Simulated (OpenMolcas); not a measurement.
# Mo³⁺ among point charges: CASSCF and CASPT2 levels and susceptibility

How does a field of 4 point charges split the states of Mo³⁺, and what χT follows?

Program: OpenMolcas 26.06. Level of theory: state-averaged CASSCF and CASPT2, spin-orbit coupling by RASSI with atomic mean-field integrals. These are calculated values, not measurements, unless marked.

**1. Starting point**

| Property | Result |
| --- | --- |
| Species | Mo³⁺ (molybdenum, Z = 42, 39 electrons) |
| Basis | ANO-RCC-VDZP [6s5p3d1f], 43 functions |
| Scalar Hamiltonian | DKH2, point nucleus |
| Inactive shells | 1s 2s 2p 3s 3p 3d 4s 4p |
| Active space | 3 electrons in 5 orbitals (4d) |
| Some configurations of this space | 4d3 |
| Orbitals | optimised for each spin and parity, averaged over all roots |

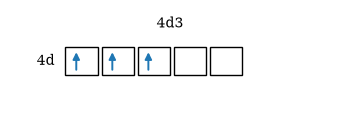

The shells outside the core, filled by Hund's rule for the drawing.

The ion sits among 4 point charges of -1.25 e arranged as a square (D4h), 1.88 Å from the ion.

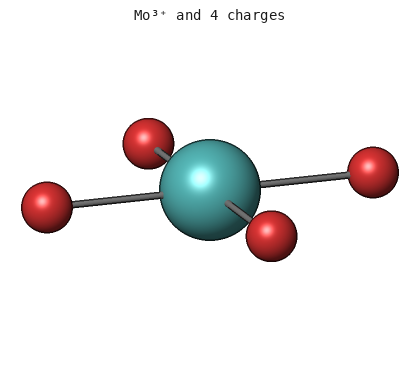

The ion and the point charges (red).

The work runs as a chain of OpenMolcas steps in one folder; each step below is one input file. Labels, J, g values, rates, χT and fits are worked out afterwards by a script from the matrices that RASSI stores. The input lists half of the charges; inversion (Group=XYZ) makes the rest.

**2. Basis and integrals**

a.inp

```
&GATEWAY
Coord
1

Mo 0.0 0.0 0.0
Basis=ANO-RCC-VDZP
Group=XYZ
NoMove
AngMom=0.0 0.0 0.0
AMFI
XField
2 Angstrom 0
1.880000 0.000000 0.000000 -1.250000
0.000000 1.880000 0.000000 -1.250000
&SEWARD
```

Started as:

```console
$ OMP_NUM_THREADS=1 MOLCAS_MEM=1689 MOLCAS_PROJECT=a pymolcas a.inp > a.log
```

The log of the run:

```text
Basis set label: MO.ANO-RCC...6S5P3D1F.

      Electronic valence basis set:
      ------------------
      Associated Effective Charge  42.000000 au
      Associated Actual Charge     42.000000 au
      Nuclear Model: Point charge

      Shell  nPrim  nBasis  Cartesian Spherical Contaminant
         s      21       6        X
         p      18       5        X
         d      13       3                 X
         f       6       1                 X
                  Relativistic Douglas-Kroll-Hess integrals:
                    - DKH order of Hamiltonian: 2
                    - DKH order of Properties : 0
                  Atomic mean-field integrals
```

**3. CASSCF: quartets of even parity, 10 roots**

a.inp

```
&RASSCF
FileOrb=start.orb
Symmetry=1
Spin=4
nActEl=3 0 0
Inactive=9 9
Ras2=5 0
CIRoot=10 10 1
SDav=10
CIMx=300
Iter=120 100
PrWF=0.3
OrbListing=Nothing
MaxOrb=0
>>> COPY $Project.JobIph JOB001
```

start.orb holds the contracted functions of the basis, ordered by shell, or the orbitals of the step before.

The log of the run:

```text
Wave function specifications:
      -----------------------------

      Number of closed shell electrons          36
      Number of electrons in active shells       3
      Max number of holes in RAS1 space          0
      Max nr of electrons in RAS3 space          0
      Number of inactive orbitals               18
      Number of active orbitals                  5
      Number of secondary orbitals              20
      Spin quantum number                      1.5
      State symmetry                             1
Orbital specifications:
      -----------------------

      Symmetry species                           1   2
                                                ag  au
      Frozen orbitals                            0   0
      Inactive orbitals                          9   9
      Active orbitals                            5   0
      RAS1 orbitals                              0   0
      RAS2 orbitals                              5   0
      RAS3 orbitals                              0   0
      Secondary orbitals                         7  13
      Deleted orbitals                           0   0
      Number of basis functions                 21  22
      Number of CSFs                            10
      Number of root(s) required                10
      Iter CI   SX   CI       RASSCF       Energy    max ROT     max BLB   max BLB  Level Ln srch  Step   QN
          iter iter root      energy       change     param      element    value   shift minimum  type update
 Nr of preliminary CI iterations:   1
      Total energies have been shifted. Add                -4000.00 au
        1   1    7    0   -48.03369544    0.00E+00   1.93E-01*   7  13 2 -2.37E-01*  0.33   0.00    SX    NO
        2   1    7    0   -48.17004753   -1.36E-01* -7.79E-02    9  15 2  7.11E-02*  0.41   0.00    SX    NO
        3   1    6    0   -48.17808039   -8.03E-03* -3.84E-02   12  15 1 -1.44E-02*  0.40   0.00    SX    NO
        4   1    6    0   -48.17950597   -1.43E-03* -2.06E-02   12  15 1 -7.62E-03*  0.40   0.00    SX    NO
        5   1    6    0   -48.17987002   -3.64E-04* -2.24E-02   12  15 1 -4.13E-03*  0.40   2.14    LS   YES
        6   1    6    0   -48.18001474   -1.45E-04* -2.38E-03    9  15 2 -3.24E-03*  0.39   1.06    QN   YES
        7   1    5    0   -48.18002429   -9.54E-06* -8.32E-04    9  15 2 -6.96E-04*  0.39   1.33    QN   YES
        8   1    4    0   -48.18002535   -1.07E-06*  5.11E-05    9  12 2  6.74E-05   0.39   1.01    QN   YES
        9   1    4    0   -48.18002536   -3.49E-09  -9.81E-06    9  12 2  1.37E-05   0.39   1.16    QN   YES
      Convergence after  9 iterations
       10   1    4    0   -48.18002536   -1.70E-10  -9.81E-06    9  12 2  8.98E-07   0.39   1.16    QN   YES
      Natural orbitals and occupation numbers for root  1
      sym 1:   0.027037   0.972963   1.000000   0.972963   0.027037
      Natural orbitals and occupation numbers for root  2
      sym 1:   1.000000   0.962963   0.037037   0.962963   0.037037
      Natural orbitals and occupation numbers for root  3
      sym 1:   0.962963   0.037037   1.000000   0.962963   0.037037
::    RASSCF root number  1 Total energy:  -4048.26072649
::    RASSCF root number  2 Total energy:  -4048.23870071
::    RASSCF root number  3 Total energy:  -4048.23870071
::    RASSCF root number  4 Total energy:  -4048.22339976
::    RASSCF root number  5 Total energy:  -4048.18855997
::    RASSCF root number  6 Total energy:  -4048.18855997
::    RASSCF root number  7 Total energy:  -4048.17323188
::    RASSCF root number  8 Total energy:  -4048.12622222
::    RASSCF root number  9 Total energy:  -4048.08107594
::    RASSCF root number 10 Total energy:  -4048.08107594
```

**4. Reference wave functions, doublets of even parity, 40 roots**

a.inp

```
&RASSCF
FileOrb=start.orb
Symmetry=1
Spin=2
nActEl=3 0 0
Inactive=9 9
Ras2=5 0
CIRoot=40 40 1
SDav=40
CIMx=300
Iter=120 100
PrWF=0.3
OrbListing=Nothing
MaxOrb=0
>>> COPY $Project.JobIph JOB002
```

Started as:

```console
$ OMP_NUM_THREADS=1 MOLCAS_MEM=1689 MOLCAS_PROJECT=a pymolcas a.inp > a.log
```

The log of the run:

```text
Wave function specifications:
      -----------------------------

      Number of closed shell electrons          36
      Number of electrons in active shells       3
      Max number of holes in RAS1 space          0
      Max nr of electrons in RAS3 space          0
      Number of inactive orbitals               18
      Number of active orbitals                  5
      Number of secondary orbitals              20
      Spin quantum number                      0.5
      State symmetry                             1
Orbital specifications:
      -----------------------

      Symmetry species                           1   2
                                                ag  au
      Frozen orbitals                            0   0
      Inactive orbitals                          9   9
      Active orbitals                            5   0
      RAS1 orbitals                              0   0
      RAS2 orbitals                              5   0
      RAS3 orbitals                              0   0
      Secondary orbitals                         7  13
      Deleted orbitals                           0   0
      Number of basis functions                 21  22
      Number of CSFs                            40
      Number of root(s) required                40
      Iter CI   SX   CI       RASSCF       Energy    max ROT     max BLB   max BLB  Level Ln srch  Step   QN
          iter iter root      energy       change     param      element    value   shift minimum  type update
 Nr of preliminary CI iterations:   1
      Total energies have been shifted. Add                -4000.00 au
        1   1    6    0   -48.09863295    0.00E+00  -1.12E-02   14  21 1 -9.07E-03*  0.35   0.00    SX    NO
        2   1    6    0   -48.09916621   -5.33E-04* -2.26E-03    7  15 2 -5.85E-03*  0.35   0.00    SX    NO
        3   1    6    0   -48.09920339   -3.72E-05* -1.20E-03    7  15 2 -9.07E-04*  0.35   0.00    SX    NO
        4   1    5    0   -48.09920727   -3.88E-06* -5.38E-04    7  15 2 -4.39E-04*  0.35   0.00    SX    NO
        5   1    5    0   -48.09920782   -5.52E-07* -3.71E-04    7  15 2 -1.14E-04*  0.35   1.69    LS   YES
        6   1    5    0   -48.09920793   -1.11E-07* -1.06E-04    7  15 2  1.11E-04*  0.35   1.00    QN   YES
        7   1    4    0   -48.09920795   -2.03E-08* -5.65E-05    7  15 2  1.70E-05   0.35   1.36    QN   YES
        8   1    3    0   -48.09920796   -3.40E-09  -1.41E-06    7  12 2 -2.10E-06   0.35   1.03    QN   YES
      Convergence after  8 iterations
        9   1    3    0   -48.09920796   -9.09E-12  -1.41E-06    7  12 2 -5.63E-07   0.35   1.03    QN   YES
      Natural orbitals and occupation numbers for root  1
      sym 1:   0.985761   0.985761   0.047910   0.958992   0.021575
      Natural orbitals and occupation numbers for root  2
      sym 1:   1.548914   0.891513   0.132490   0.413434   0.013650
      Natural orbitals and occupation numbers for root  3
      sym 1:   0.013650   0.891513   0.132490   1.548914   0.413434
::    RASSCF root number  1 Total energy:  -4048.20640266
::    RASSCF root number  2 Total energy:  -4048.20553582
::    RASSCF root number  3 Total energy:  -4048.20553582
::    RASSCF root number  4 Total energy:  -4048.20034978
::    RASSCF root number  5 Total energy:  -4048.19783943
::    RASSCF root number  6 Total energy:  -4048.19148833
::    RASSCF root number  7 Total energy:  -4048.19008136
::    RASSCF root number  8 Total energy:  -4048.19008136
::    RASSCF root number  9 Total energy:  -4048.18250356
::    RASSCF root number 10 Total energy:  -4048.17027092
::    RASSCF root number 11 Total energy:  -4048.17027092
::    RASSCF root number 12 Total energy:  -4048.16762254
::    RASSCF root number 13 Total energy:  -4048.16762254
::    RASSCF root number 14 Total energy:  -4048.15434718
::    RASSCF root number 15 Total energy:  -4048.15257871
::    RASSCF root number 16 Total energy:  -4048.15122733
::    RASSCF root number 17 Total energy:  -4048.14252582
::    RASSCF root number 18 Total energy:  -4048.11761089
::    RASSCF root number 19 Total energy:  -4048.11761089
::    RASSCF root number 20 Total energy:  -4048.11278267
::    RASSCF root number 21 Total energy:  -4048.11278267
::    RASSCF root number 22 Total energy:  -4048.11172297
::    RASSCF root number 23 Total energy:  -4048.10566364
::    RASSCF root number 24 Total energy:  -4048.10333892
::    RASSCF root number 25 Total energy:  -4048.08063019
::    RASSCF root number 26 Total energy:  -4048.07852659
::    RASSCF root number 27 Total energy:  -4048.07384759
::    RASSCF root number 28 Total energy:  -4048.06694848
::    RASSCF root number 29 Total energy:  -4048.06694848
::    RASSCF root number 30 Total energy:  -4048.04900833
```

(Part 1 of 2 ends here.)

Time and hardware: of two timed runs behind this, the shorter needed 4.8 s of wall time and the longer 20 s, on one thread (processor not recorded).
